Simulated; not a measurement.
# Single-point calculation, with input and output: CaHBr

System: CaHBr (6 atoms in the cell).
Method: DFT, r2SCAN, plane waves, PAW, no spin polarisation.

The structure derives from an entry of the Crystallography Open Database. The geometry comes from this level: r2scan-rvv10. It belongs to a series of runs on one base structure; here: hamiltonian.xc = r2scan.

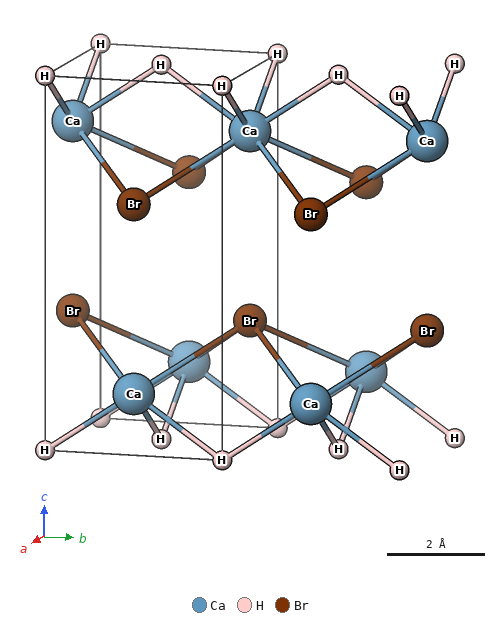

Figure 1. The structure as given in the input (ball-and-stick view of the cell of the calculation, repeated 1 × 2 × 1, seen slightly off an axis). An atom can appear more than once, as a periodic image.

**Input**
```yaml
crystal:
  lattice:
    - [3.8341509262, 0.0, 0.0]
    - [0.0, 3.8341509262, 0.0]
    - [0.0, 0.0, 7.8667850504]
  atoms:
    - { symbol: Ca, position: [0.0, 0.5, 0.1637715754] }
    - { symbol: Ca, position: [0.5, 0.0, 0.8362284246] }
    - { symbol: H, position: [0.0, 0.0, 0.0] }
    - { symbol: H, position: [0.5, 0.5, 0.0] }
    - { symbol: Br, position: [0.0, 0.5, 0.6699186342] }
    - { symbol: Br, position: [0.5, 0.0, 0.3300813658] }
kpoints:
  mp_grid: { grid: [4, 4, 2] }
hamiltonian:
  xc: r2scan
scf:
  occupations: { method: fixed }
  n_extra_bands: 5
output:
  forces: true
  stress: true
  eigenvalues: true
```

Run on 4 threads of Arm Neoverse V1, 112 GiB of memory available, shared host.

Command:
```bash
dft run input.yaml --threads 4 --pin off --max-ram 4608MiB --backend cpu --events-out ev --progress --plain --runs-dir out
```

**The program's output**
```
scf.n_extra_bands = 5 over 18 filled bands (N_el = 36.0): the run solves 23 bands
Engine: dft, aarch64-unknown-linux-gnu
Pseudopotentials: kind: paw
Pseudopotential: Ca, paw, valence charge 10, recommended cutoff 500 eV (meta_gga), Ca.paw
Pseudopotential: H, paw, valence charge 1, recommended cutoff 500 eV (meta_gga), H.paw
Pseudopotential: Br, paw, valence charge 7, recommended cutoff 500 eV (meta_gga), Br.paw
Functional definition: r2SCAN
  parameter k0 = 0.174
  parameter k1 = 0.065
  parameter a1 = 4.9479
  exchange = r2scan_x(k0 = k0, k1 = k1, a1 = a1)
  correlation = r2scan_c
Crystal: 6 atoms, lattice volume = 115.647 Å³
Basis set: ecut = 500 eV, 2933 PW (Γ), exchange–correlation on 120×120×240 points (64 copies of the dense FFT grid, shifted against one another)
Bands: 23, of which v1, the nominal top of the filled ones, is band 18 counted from 1 (17 counted from 0)
Symmetry: 16 space group operations
Space group: P4/nmm (ITA 129), of the structure as read, at distance tolerance 4.9e-5 Å
k-points: 12 of 32
Non-local potential: Ca, projectors of the file, l = 0: 3, l = 1: 2, l = 2: 2
Non-local potential: H, projectors of the file, l = 0: 2, l = 1: 1
Non-local potential: Br, projectors of the file, l = 0: 2, l = 1: 2, l = 2: 2
PAW form: soft (Blöchl's): semilocal exchange-correlation on the pseudo side does not see the compensation charge
PAW frozen core: Ca, regenerated for the run's functional (the file was generated under x = pbe(κ = 0.804, μ = 0.2195149727645171), c = pbe(β = 0.06672455060314922))
PAW frozen core: Br, regenerated for the run's functional (the file was generated under x = pbe(κ = 0.804, μ = 0.2195149727645171), c = pbe(β = 0.06672455060314922))
PAW one-centre angular grid: Ca, 302 points (default); XC on 160 Gauss nodes
PAW one-centre angular grid: H, 302 points (default); XC on 160 Gauss nodes
PAW one-centre angular grid: Br, 302 points (default); XC on 160 Gauss nodes
Initial density: superposition of atomic densities (neutral atoms: chi_scale 0, normalization atom), corrected by the library's trained network
Initial wavefunctions: pseudopotential atomic-orbital guess
Functional: x = r2scan, c = r2scan; τ floored in thin density (d = 2e-4 eV/Å³)
SCF iter   1: F=—  HF=-9270.041349 eV  |F-HF|=—  |Δ(HF+E_count)|=         —  Δρ=4.94e-3  dr2=3.66e-2  dr2_τ=1.54e-2  ethr=1.77e-3  ⟨swp⟩=5.0  Hψ=1166  notcnv=0  defer=34
preconditioner: auto → none  [insulator: Δε(μ)=4.555 eV  Ē_g=10.235 eV  n_scr=16 (ndim 8)  ℏωp=15.4 eV  f_vac=0.000  ε∞_Penn≈3.3]
SCF iter   2: F=—  HF=-9270.133343 eV  |F-HF|=—  |Δ(HF+E_count)|=   9.20e-2  Δρ=1.91e-3  dr2=4.01e-3  dr2_τ=5.08e-4  ethr=1.02e-4  ⟨swp⟩=3.1  Hψ=621  notcnv=0  defer=36
SCF iter   3: F=—  HF=-9270.133756 eV  |F-HF|=—  |Δ(HF+E_count)|=   4.13e-4  Δρ=7.97e-4  dr2=9.24e-4  dr2_τ=4.55e-5  ethr=1.11e-5  ⟨swp⟩=3.0  Hψ=406  notcnv=0  defer=36
SCF iter   4: F=—  HF=-9270.133820 eV  |F-HF|=—  |Δ(HF+E_count)|=   6.33e-5  Δρ=3.41e-4  dr2=8.63e-5  dr2_τ=1.28e-5  ethr=2.57e-6  ⟨swp⟩=2.4  Hψ=419  notcnv=0  defer=36
SCF iter   5: F=—  HF=-9270.133860 eV  |F-HF|=—  |Δ(HF+E_count)|=   4.08e-5  Δρ=9.59e-5  dr2=3.96e-6  dr2_τ=8.20e-7  ethr=2.40e-7  ⟨swp⟩=2.2  Hψ=395  notcnv=0  defer=36
SCF iter   6: F=-9270.133866 eV  HF=-9270.133866 eV  |F-HF|=7.83e-8  |Δ(HF+E_count)|=   5.74e-6  Δρ=1.27e-5  dr2=6.93e-8  dr2_τ=1.50e-8  ethr=2.78e-10  ⟨swp⟩=13.1  Hψ=2279  notcnv=0
SCF 1 converged in 6 iterations: F = -9270.133866 eV  dr2 = 6.93e-8
  greatest PAW one-centre occupation: 0.994 electrons in one spin orbital (limit 2), on the Ca atom at site 1 (counted from 0), in its partial waves of l = 0
SCF converged after 6 iterations
Free energy (F): -9270.133866 eV
Harris-Foulkes:  -9270.133866 eV  (|F-HF|=7.83e-8)
Internal energy: -9270.133866 eV  (E = F + TS)
E sigma→0 (E₀):  -9270.133866 eV
Fermi energy:    4.181656 eV
--- Per-component energies (eV) ---
  E_band       = -342.504757
  E_kinetic    = 854.323446
  E_local      = -1974.384407  (includes V_loc(G=0)·N_el)
  E_nonlocal   = 268.858614
  E_hartree    = 632.028807
  E_xc         = -796.656673
  E_vxc        = -645.985370  (∫ρ·V_xc dr)
  E_paw        = -6268.808145  (= ΣΔE_a)
  E_vpaw       = -144.947907  (= ΣTr[D̂ρ^β])
  E_aug_tail   = -0.000890  (compensation charges beyond the density's cutoff)
  E_vtau       = 35.573124  (kinetic-family band-sum trace: ∫τ·v_τ [+ j·A + Jᵃ·Aᵃ] dr)
  E_ewald      = -1984.736900
  E_core_change = -0.757718  (= ΣΔE_core)
  E_smearing   = -0.000000  (= −TS)
  E_closure    = 0.000000  (closes the sum)
  Σ components = -9270.133866   (vs F -9270.133866, Δ=0.00e0)
--- Forces (eV/Å), atoms counted from 1 ---
  atom   1  Ca     0.00000000     0.00000000    -0.01531528
  atom   2  Ca     0.00000000     0.00000000     0.01531528
  atom   3  H      0.00000000     0.00000000     0.00000000
  atom   4  H      0.00000000     0.00000000    -0.00000000
  atom   5  Br     0.00000000     0.00000000     0.01851410
  atom   6  Br     0.00000000     0.00000000    -0.01851410
  max |Σ_I F_I| component: 0.00e0 eV/Å
--- Stress (GPa, compression-positive) ---
        0.773544       0.000000       0.000000
        0.000000       0.773544       0.000000
        0.000000       0.000000       0.772004
  P = ⅓ Tr σ = 0.7730 GPa (7.730 kbar)
--- Band table (eV; the first three rows and the last of 12) ---
  k-point 0: bands = ["-36.2988", "-36.2808", "-16.5380", "-16.4210", "-16.3930", "-16.3930", "-16.3482", "-16.3482", "-10.1556", "-9.7888", "0.1895", "2.6997", "2.8465", "2.8465", "2.9755", "3.3081", "3.3081", "3.9891", "8.7515", "9.3444", "10.0918", "10.0918", "10.8188"]
  k-point 1: bands = ["-36.2988", "-36.2808", "-16.5353", "-16.4242", "-16.3929", "-16.3929", "-16.3483", "-16.3483", "-10.1289", "-9.8162", "0.5047", "1.4518", "2.8333", "2.8333", "3.3236", "3.3236", "3.9936", "4.1817", "8.6275", "9.3558", "10.0823", "10.0823", "10.1934"]
  k-point 2: bands = ["-36.2927", "-36.2800", "-16.5201", "-16.4858", "-16.4131", "-16.3945", "-16.3805", "-16.3488", "-9.9816", "-9.7164", "0.6633", "1.6122", "1.8234", "2.8926", "2.9259", "3.2421", "3.6704", "3.9067", "9.0206", "9.3435", "9.7741", "9.9651", "10.8278"]
  k-point 11: bands = ["-36.2762", "-36.2762", "-16.5149", "-16.5149", "-16.4380", "-16.4380", "-16.4258", "-16.4258", "-9.6134", "-9.6134", "1.2051", "1.2051", "1.8636", "1.8636", "2.4722", "2.4722", "3.1115", "3.1115", "9.6604", "9.6604", "10.5277", "10.5277", "12.0649"]
```

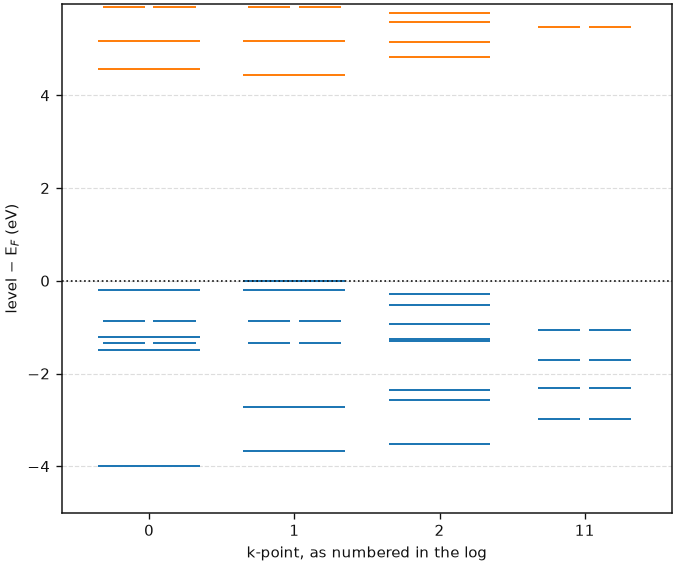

Figure 2. Kohn–Sham levels near the Fermi level (dotted) at the few k-points that the log prints; levels within 0.02 eV of each other stand side by side. Among these points the highest filled and lowest empty levels are 4.45 eV apart, which is the gap on the mesh.

**Key numbers**

| quantity | value |
| --- | --- |
| outcome | converged |
| space group (tolerance 0.01 Å) | P4/nmm (129) |
| electrons treated | 36 |
| free energy | −9270.1339 eV |
| Fermi energy | 4.182 eV |
| gap on the k-point mesh | 4.45 eV |
| pressure | 0.77 GPa |
| largest force (length of the vector) | 0.019 eV/Å |
| wall time | 2.1 s (CPU time 7.4 s) |
| peak memory | 0.59 GiB |

**Remarks**

Settings chosen away from the usual ones: hamiltonian.xc = r2scan.
